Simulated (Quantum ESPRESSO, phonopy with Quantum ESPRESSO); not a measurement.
# Grüneisen parameters and expansion of AlAs (F-43m), part 7 of 8

Which modes of AlAs drive its thermal expansion?

What experiment has found for this phase:
- heat capacity C_P per formula unit 45.8 J/mol/K and bulk modulus 77 GPa near room temperature (given in “High-Throughput Prediction of Finite-Temperature Properties using the Quasi-Harmonic Approximation”, 2016, arXiv:1603.06924)

Quantum ESPRESSO 7.5; DFT LDA, scalar-relativistic, plane waves, GBRV ultrasoft pseudopotentials.

So far. Step 16 (Lattice dynamics at this volume, V/V0 0.985): The time given is that of the 2 pw.x runs on displaced cells behind this step.

## Step 17: Ground state at this cell, V/V0 1.03

A tight ground state at this cell gives the energy of this member; its pressure is the stress at this cutoff, which can carry an offset from the finite basis.

This step: DFT LDA, scalar-relativistic, plane waves, GBRV ultrasoft pseudopotentials (Quantum ESPRESSO 7.5).

System of this step: AlAs. The structure is cubic, space group F-43m (No. 216). Conventional cell: a = 5.692 Å, b = 5.692 Å, c = 5.692 Å, α = 90.00°, β = 90.00°, γ = 90.00°. Nearest to Al lie 4 As at 2.46 Å. As has 4 Al at 2.46 Å nearest. Farther neighbours are not listed.

The input, scf.in:

```
&control
   calculation = 'scf'
   prefix = 'x'
   outdir = './tmp'
   pseudo_dir = './pseudo'
   tprnfor = .true.
   tstress = .true.
/
&system
   ibrav = 0
   nat = 2
   ntyp = 2
   ecutwfc = 40.0
   ecutrho = 240.0
   occupations = 'fixed'
   nbnd = 6
/
&electrons
   conv_thr = 1.0d-12
   mixing_beta = 0.7
   electron_maxstep = 100
/
ATOMIC_SPECIES
 Al     26.9815  Al.upf
 As     74.9216  As.upf
CELL_PARAMETERS angstrom
     0.000000000    2.845880659    2.845880659
     2.845880659    0.000000000    2.845880659
     2.845880659    2.845880659    0.000000000
ATOMIC_POSITIONS crystal
 Al     0.000000000   0.000000000   0.000000000
 As     0.250000000   0.250000000   0.250000000
K_POINTS automatic
 8 8 8 0 0 0
```

Launch:

```console
$ OMP_NUM_THREADS=1 mpirun -n 8 pw.x -nk 8 -in scf.in > scf.out
```

The log of the run:

```text
[banner, memory and clock lines left out]
Program PWSCF v.7.5

     Message from routine setup:
     using ibrav=0 with symmetry is DISCOURAGED, use correct ibrav instead

     G-vector sticks info

     bravais-lattice index     =            0
     lattice parameter (alat)  =       7.6055  a.u.
     unit-cell volume          =     311.0833 (a.u.)^3
     number of atoms/cell      =            2
     number of atomic types    =            2
     number of electrons       =         8.00
[...]
atom    2 type  2   force =     0.00000000    0.00000000    0.00000000

     Total force =     0.000000     Total SCF correction =     0.000000

     Computing stress (Cartesian axis) and pressure

          total   stress  (Ry/bohr**3)                   (kbar)     P=      -21.01
[...]
-0.00000000  -0.00014286   0.00000000           -0.00      -21.01        0.00
   0.00000000   0.00000000  -0.00014286            0.00        0.00      -21.01

     XML data file, charge density, pseudopotentials, collected wavefunctions
[key lines of the parts left out:]
!    total energy              =     -46.51764435 Ry
convergence has been achieved in  23 iterations
```

It took 2.6 s on 8 MPI ranks of Arm Neoverse V1, shared host; 20 s of CPU time.

The run ends at a pressure of -2.10 GPa.

## Step 18: Born charges and dielectric tensor

In a polar crystal the Born charges and ε∞ give the long-range dipole term that a finite supercell misses. They are those of this k-mesh and were not tested on a denser one; where the gap is small they converge slowly, and the LO modes with them.

The input, ph.in:

```
phonons
&inputph
   prefix = 'x'
   outdir = './tmp'
   fildyn = 'x.dyn'
   tr2_ph = 1.0d-18
   epsil = .true.
/
0.000000000 0.000000000 0.000000000
```

scf.in is that of step 17.

Launch:

```console
$ OMP_NUM_THREADS=1 mpirun -n 8 ph.x -nk 8 -in ph.in > ph.out
```

The log of the run:

```text
[banner, memory and clock lines left out]
Program PHONON v.7.5

     ./tmp/x.save/

     IMPORTANT: XC functional enforced from input :
     Exchange-correlation= PZ
                           (   1   1   0   0   0   0   0)
     Any further DFT definition will be discarded
     Please, verify this is what you really want

     G-vector sticks info

     Reading collected, re-writing distributed wavefunctions in ./tmp/

     Number and degeneracy of irreps per q-point
       N         xq(1)         xq(2)         xq(3)   N irreps
[...]
freq (    1) =      -0.253741 [THz] =      -8.463903 [cm-1]
     freq (    2) =      -0.253741 [THz] =      -8.463903 [cm-1]
     freq (    3) =      -0.253741 [THz] =      -8.463903 [cm-1]
     freq (    4) =      10.424320 [THz] =     347.717885 [cm-1]
     freq (    5) =      10.424320 [THz] =     347.717885 [cm-1]
     freq (    6) =      10.424320 [THz] =     347.717885 [cm-1]
 **************************************************************************

     Mode symmetry, T_d (-43m)  point group:

     freq (   1-   3) =         -8.5  [cm-1]   --> T_2  G_15 P_4   I+R
     freq (   4-   6) =        347.7  [cm-1]   --> T_2  G_15 P_4   I+R
```

Elapsed: 18 s, on 8 MPI ranks; 2.3 min of CPU time.

ε∞:

```
10.36  0.00  0.00
 0.00 10.36  0.00
 0.00  0.00 10.36
```

The Born charges sum to zero within 0.086 e; the rest is removed before use. Acoustic frequencies in this log differ from zero by the error of the sum rule, which ph.x does not impose.

## Step 19: Forces on a displaced cell

One atom (for the harmonic constants) or a pair of atoms (for the cubic ones) is moved by a few hundredths of an ångström; the forces on all atoms give a column of force constants. The threshold is tight because the forces are small.

System of this step: AlAs. Symmetry: Cm, No. 8, monoclinic system. The conventional cell has a = 13.942 Å, b = 8.049 Å, c = 8.049 Å, α = 90.00°, β = 125.26°, γ = 90.00°. Al has 4 As at 2.45 to 2.48 Å nearest. Al has 4 As at 2.46 Å nearest. Nearest to Al lie 4 As at 2.46 Å. Al has 4 As at 2.46 Å nearest. Farther neighbours are not listed.

The input, disp-00001.in:

```
&control
   calculation = 'scf'
   prefix = 'x'
   outdir = './tmp'
   pseudo_dir = './pseudo'
   tprnfor = .true.
   disk_io = 'none'
/
&system
   ibrav = 0
   nat = 16
   ntyp = 2
   ecutwfc = 40.0
   ecutrho = 240.0
   occupations = 'fixed'
   nbnd = 34
/
&electrons
   conv_thr = 1.0d-11
   mixing_beta = 0.7
   electron_maxstep = 100
/
ATOMIC_SPECIES
 Al     26.9815  Al.upf
 As     74.9216  As.upf
CELL_PARAMETERS angstrom
     0.000000000    5.691761317    5.691761317
     5.691761317    0.000000000    5.691761317
     5.691761317    5.691761317    0.000000000
ATOMIC_POSITIONS crystal
 Al     0.002484668   0.000000000   0.000000000
 Al     0.500000000   0.000000000   0.000000000
 Al     0.000000000   0.500000000   0.000000000
 Al     0.500000000   0.500000000   0.000000000
 Al     0.000000000   0.000000000   0.500000000
 Al     0.500000000   0.000000000   0.500000000
 Al     0.000000000   0.500000000   0.500000000
 Al     0.500000000   0.500000000   0.500000000
 As     0.125000000   0.125000000   0.125000000
 As     0.625000000   0.125000000   0.125000000
 As     0.125000000   0.625000000   0.125000000
 As     0.625000000   0.625000000   0.125000000
 As     0.125000000   0.125000000   0.625000000
 As     0.625000000   0.125000000   0.625000000
 As     0.125000000   0.625000000   0.625000000
 As     0.625000000   0.625000000   0.625000000
K_POINTS automatic
 3 3 3 0 0 0
```

Launch:

```console
$ OMP_NUM_THREADS=1 mpirun -n 4 pw.x -nk 4 -in disp-00001.in > disp-00001.out
```

The log of the run:

```text
[banner, memory and clock lines left out]
Program PWSCF v.7.5

     Message from routine setup:
     using ibrav=0 with symmetry is DISCOURAGED, use correct ibrav instead

     G-vector sticks info

     bravais-lattice index     =            0
     lattice parameter (alat)  =      15.2111  a.u.
     unit-cell volume          =    2488.6661 (a.u.)^3
     number of atoms/cell      =           16
     number of atomic types    =            2
     number of electrons       =        64.00
[...]
atom    1 type  1   force =    -0.00018743   -0.00532158   -0.00532158
     atom    2 type  1   force =     0.00000486    0.00073871    0.00073871
     atom    3 type  1   force =     0.00036483   -0.00055095    0.00037509
[...]
atom   15 type  2   force =    -0.00006176    0.00000892    0.00000892
     atom   16 type  2   force =     0.00005658    0.00000462    0.00000462

     Total force =     0.009206     Total SCF correction =     0.000001
     Message from routine punch:
     Nothing written, as per user request (disk_io='none')
[key lines of the parts left out:]
!    total energy              =    -372.13422633 Ry
convergence has been achieved in  16 iterations
```

Run time: 55 s. Hardware: 4 MPI ranks; 3.6 min of CPU time.

## Step 20: Lattice dynamics at this volume, V/V0 1.03

This step: DFT LDA, scalar-relativistic, plane waves, GBRV ultrasoft pseudopotentials (phonopy with Quantum ESPRESSO 4.10.0 / 7.5).

The job ended after 55 s (8 threads; 7 min of CPU time).

Phonopy, LO-TO term from ph.x's tensors. Phonon branches along the path, in cm⁻¹:

| point | branch 1 | branch 2 | branch 3 | branch 4 | branch 5 | branch 6 |
| --- | --- | --- | --- | --- | --- | --- |
| Γ | 0 | 0 | 0 | 348 | 348 | 382 |
| X | 99 | 99 | 206 | 316 | 316 | 379 |
| U | 92 | 141 | 196 | 322 | 322 | 363 |
| jump to K | 92 | 141 | 196 | 322 | 322 | 363 |
| Γ | 0 | 0 | 0 | 348 | 348 | 382 |
| L | 73 | 73 | 204 | 335 | 335 | 356 |
| W | 118 | 133 | 195 | 318 | 331 | 355 |
| X | 99 | 99 | 206 | 316 | 316 | 379 |

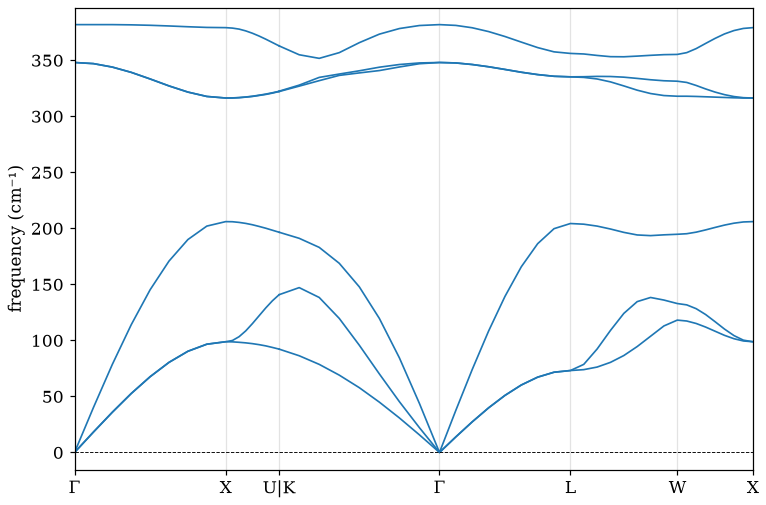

Phonon branches along the path.

No mode is imaginary beyond numerical noise along the path. The highest zone-centre mode (no LO–TO term) moved by -3.4 % for a volume change of +3.0 %.

The time given is that of the 2 pw.x runs on displaced cells behind this step.

## Step 21: Self-consistent run, V/V0 0.97

A tight ground state at this cell gives the energy of this member; its pressure is the stress at this cutoff, which can carry an offset from the finite basis.

This step: DFT LDA, scalar-relativistic, plane waves, GBRV ultrasoft pseudopotentials (Quantum ESPRESSO 7.5).

System of this step: AlAs. The structure is cubic, space group F-43m (No. 216). Conventional cell: a = 5.579 Å, b = 5.579 Å, c = 5.579 Å, α = 90.00°, β = 90.00°, γ = 90.00°. Nearest to Al lie 4 As at 2.42 Å. As has 4 Al at 2.42 Å nearest. Farther neighbours are not listed.

scf.in: that of step 18 with these lines changed.

```diff
@@ -26,5 +26,5 @@
 CELL_PARAMETERS angstrom
-     0.000000000    2.845880659    2.845880659
-     2.845880659    0.000000000    2.845880659
-     2.845880659    2.845880659    0.000000000
+     0.000000000    2.789511700    2.789511700
+     2.789511700    0.000000000    2.789511700
+     2.789511700    2.789511700    0.000000000
 ATOMIC_POSITIONS crystal
```

Launch:

```console
$ OMP_NUM_THREADS=1 mpirun -n 8 pw.x -nk 8 -in scf.in > scf.out
```

The log of the run:

```text
[banner, memory and clock lines left out]
Program PWSCF v.7.5

     Message from routine setup:
     using ibrav=0 with symmetry is DISCOURAGED, use correct ibrav instead

     G-vector sticks info

     bravais-lattice index     =            0
     lattice parameter (alat)  =       7.4549  a.u.
     unit-cell volume          =     292.9619 (a.u.)^3
     number of atoms/cell      =            2
     number of atomic types    =            2
     number of electrons       =         8.00
[...]
atom    2 type  2   force =     0.00000000   -0.00000000    0.00000000

     Total force =     0.000000     Total SCF correction =     0.000000

     Computing stress (Cartesian axis) and pressure

          total   stress  (Ry/bohr**3)                   (kbar)     P=       24.60
[...]
-0.00000000   0.00016721  -0.00000000           -0.00       24.60       -0.00
  -0.00000000  -0.00000000   0.00016721           -0.00       -0.00       24.60

     XML data file, charge density, pseudopotentials, collected wavefunctions
[key lines of the parts left out:]
!    total energy              =     -46.51753224 Ry
convergence has been achieved in  14 iterations
```

Run time: 2.2 s. Hardware: 8 MPI ranks; 17 s of CPU time.

The run ends at a pressure of 2.46 GPa.

## Step 22: Zone-centre response

In a polar crystal the Born charges and ε∞ give the long-range dipole term that a finite supercell misses. They are those of this k-mesh and were not tested on a denser one; where the gap is small they converge slowly, and the LO modes with them.

ph.in is that of step 18.

scf.in is that of step 21.

Launch:

```console
$ OMP_NUM_THREADS=1 mpirun -n 8 ph.x -nk 8 -in ph.in > ph.out
```

The log of the run:

```text
[banner, memory and clock lines left out]
Program PHONON v.7.5

     ./tmp/x.save/

     IMPORTANT: XC functional enforced from input :
     Exchange-correlation= PZ
                           (   1   1   0   0   0   0   0)
     Any further DFT definition will be discarded
     Please, verify this is what you really want

     G-vector sticks info

     Reading collected, re-writing distributed wavefunctions in ./tmp/

     Number and degeneracy of irreps per q-point
       N         xq(1)         xq(2)         xq(3)   N irreps
[...]
freq (    1) =      -0.244025 [THz] =      -8.139796 [cm-1]
     freq (    2) =      -0.244025 [THz] =      -8.139796 [cm-1]
     freq (    3) =      -0.244025 [THz] =      -8.139796 [cm-1]
     freq (    4) =      11.184367 [THz] =     373.070322 [cm-1]
     freq (    5) =      11.184367 [THz] =     373.070322 [cm-1]
     freq (    6) =      11.184367 [THz] =     373.070322 [cm-1]
 **************************************************************************

     Mode symmetry, T_d (-43m)  point group:

     freq (   1-   3) =         -8.1  [cm-1]   --> T_2  G_15 P_4   I+R
     freq (   4-   6) =        373.1  [cm-1]   --> T_2  G_15 P_4   I+R
```

Elapsed: 19 s, on 8 MPI ranks; 2.4 min of CPU time.

ε∞:

```
9.86 0.00 0.00
0.00 9.86 0.00
0.00 0.00 9.86
```

The Born charges sum to zero within 0.081 e; the rest is removed before use. Acoustic frequencies in this log differ from zero by the error of the sum rule, which ph.x does not impose.

## Step 23: A displaced supercell

One atom (for the harmonic constants) or a pair of atoms (for the cubic ones) is moved by a few hundredths of an ångström; the forces on all atoms give a column of force constants. The threshold is tight because the forces are small.

System of this step: AlAs. The structure is monoclinic, space group Cm (No. 8). Conventional cell: a = 13.666 Å, b = 7.890 Å, c = 7.890 Å, α = 90.00°, β = 125.26°, γ = 90.00°. Nearest to Al lie 4 As at 2.40 to 2.43 Å. Nearest to Al lie 4 As at 2.42 Å. Al has 4 As at 2.42 Å nearest. Nearest to Al lie 4 As at 2.42 Å. Farther neighbours are not listed.

disp-00001.in: that of step 19 with these lines changed.

```diff
@@ -26,7 +26,7 @@
 CELL_PARAMETERS angstrom
-     0.000000000    5.691761317    5.691761317
-     5.691761317    0.000000000    5.691761317
-     5.691761317    5.691761317    0.000000000
+     0.000000000    5.579023400    5.579023400
+     5.579023400    0.000000000    5.579023400
+     5.579023400    5.579023400    0.000000000
 ATOMIC_POSITIONS crystal
- Al     0.002484668   0.000000000   0.000000000
+ Al     0.002534877   0.000000000   0.000000000
  Al     0.500000000   0.000000000   0.000000000
```

Launch:

```console
$ OMP_NUM_THREADS=1 mpirun -n 4 pw.x -nk 4 -in disp-00001.in > disp-00001.out
```

The log of the run:

```text
[banner, memory and clock lines left out]
Program PWSCF v.7.5

     Message from routine setup:
     using ibrav=0 with symmetry is DISCOURAGED, use correct ibrav instead

     G-vector sticks info

     bravais-lattice index     =            0
     lattice parameter (alat)  =      14.9098  a.u.
     unit-cell volume          =    2343.6953 (a.u.)^3
     number of atoms/cell      =           16
     number of atomic types    =            2
     number of electrons       =        64.00
[...]
atom    1 type  1   force =    -0.00022616   -0.00615953   -0.00615953
     atom    2 type  1   force =     0.00000458    0.00079324    0.00079324
     atom    3 type  1   force =     0.00038992   -0.00055693    0.00040471
[...]
atom   15 type  2   force =    -0.00005818    0.00000581    0.00000581
     atom   16 type  2   force =     0.00005748    0.00000612    0.00000612

     Total force =     0.010788     Total SCF correction =     0.000004
     Message from routine punch:
     Nothing written, as per user request (disk_io='none')
[key lines of the parts left out:]
!    total energy              =    -372.13312251 Ry
convergence has been achieved in  15 iterations
```

The job ended after 55 s (4 MPI ranks).

## Step 24: Phonons, V/V0 0.97

This step: DFT LDA, scalar-relativistic, plane waves, GBRV ultrasoft pseudopotentials (phonopy with Quantum ESPRESSO 4.10.0 / 7.5).

It took 55 s on 8 threads.

No mode is imaginary beyond numerical noise along the path. The highest zone-centre mode (no LO–TO term) moved by +3.6 % for a volume change of -3.0 %.

The time given is that of the 2 pw.x runs on displaced cells behind this step.

## Step 25: Ground state at this cell, V/V0 1.05

A tight ground state at this cell gives the energy of this member; its pressure is the stress at this cutoff, which can carry an offset from the finite basis.

This step: DFT LDA, scalar-relativistic, plane waves, GBRV ultrasoft pseudopotentials (Quantum ESPRESSO 7.5).

System of this step: AlAs. It takes space group F-43m (No. 216, cubic). The conventional cell has a = 5.728 Å, b = 5.728 Å, c = 5.728 Å, α = 90.00°, β = 90.00°, γ = 90.00°. Nearest to Al lie 4 As at 2.48 Å. As has 4 Al at 2.48 Å nearest. Farther neighbours are not listed.

scf.in: that of step 22 with these lines changed.

```diff
@@ -26,5 +26,5 @@
 CELL_PARAMETERS angstrom
-     0.000000000    2.789511700    2.789511700
-     2.789511700    0.000000000    2.789511700
-     2.789511700    2.789511700    0.000000000
+     0.000000000    2.864182645    2.864182645
+     2.864182645    0.000000000    2.864182645
+     2.864182645    2.864182645    0.000000000
 ATOMIC_POSITIONS crystal
```

Launch:

```console
$ OMP_NUM_THREADS=1 mpirun -n 8 pw.x -nk 8 -in scf.in > scf.out
```

The log of the run:

```text
[banner, memory and clock lines left out]
Program PWSCF v.7.5

     Message from routine setup:
     using ibrav=0 with symmetry is DISCOURAGED, use correct ibrav instead

     G-vector sticks info

     bravais-lattice index     =            0
     lattice parameter (alat)  =       7.6545  a.u.
     unit-cell volume          =     317.1237 (a.u.)^3
     number of atoms/cell      =            2
     number of atomic types    =            2
     number of electrons       =         8.00
[...]
atom    2 type  2   force =    -0.00000000   -0.00000000    0.00000000

     Total force =     0.000000     Total SCF correction =     0.000000

     Computing stress (Cartesian axis) and pressure

          total   stress  (Ry/bohr**3)                   (kbar)     P=      -33.27
[...]
-0.00000000  -0.00022615  -0.00000000           -0.00      -33.27       -0.00
  -0.00000000  -0.00000000  -0.00022615           -0.00       -0.00      -33.27

     XML data file, charge density, pseudopotentials, collected wavefunctions
[key lines of the parts left out:]
!    total energy              =     -46.51653955 Ry
convergence has been achieved in  15 iterations
```

Elapsed: 2.1 s, on 8 MPI ranks.

The run ends at a pressure of -3.33 GPa.

## Step 26: Born charges and dielectric tensor

In a polar crystal the Born charges and ε∞ give the long-range dipole term that a finite supercell misses. They are those of this k-mesh and were not tested on a denser one; where the gap is small they converge slowly, and the LO modes with them.

ph.in is that of step 22.

scf.in is that of step 25.

Launch:

```console
$ OMP_NUM_THREADS=1 mpirun -n 8 ph.x -nk 8 -in ph.in > ph.out
```

The log of the run:

```text
[banner, memory and clock lines left out]
Program PHONON v.7.5

     ./tmp/x.save/

     IMPORTANT: XC functional enforced from input :
     Exchange-correlation= PZ
                           (   1   1   0   0   0   0   0)
     Any further DFT definition will be discarded
     Please, verify this is what you really want

     G-vector sticks info

     Reading collected, re-writing distributed wavefunctions in ./tmp/

     Number and degeneracy of irreps per q-point
       N         xq(1)         xq(2)         xq(3)   N irreps
[...]
freq (    1) =      -0.214776 [THz] =      -7.164170 [cm-1]
     freq (    2) =      -0.214776 [THz] =      -7.164170 [cm-1]
     freq (    3) =      -0.214776 [THz] =      -7.164170 [cm-1]
     freq (    4) =      10.191776 [THz] =     339.961069 [cm-1]
     freq (    5) =      10.191776 [THz] =     339.961069 [cm-1]
     freq (    6) =      10.191776 [THz] =     339.961069 [cm-1]
 **************************************************************************

     Mode symmetry, T_d (-43m)  point group:

     freq (   1-   3) =         -7.2  [cm-1]   --> T_2  G_15 P_4   I+R
     freq (   4-   6) =        340.0  [cm-1]   --> T_2  G_15 P_4   I+R
```

Wall time 18 s (8 MPI ranks); 2.3 min of CPU time.

The Born charges sum to zero within 0.089 e; the rest is removed before use. Acoustic frequencies in this log differ from zero by the error of the sum rule, which ph.x does not impose.

(Part 7 of 8 ends here.)

[Logs are printed without paths, hosts, clocks, repeated set-up lines and the standing remarks that a program may print on its own settings, such as how far it seeks lower states.]

[Hosts, paths, dates, database ids (printed as entryN), source tags and the programs' standing remarks are cut or masked in the printed files.]

[A step with changed settings may run another functional than the one named; its input shows which.]

[Of the runs on displaced cells, only some may be shown.]
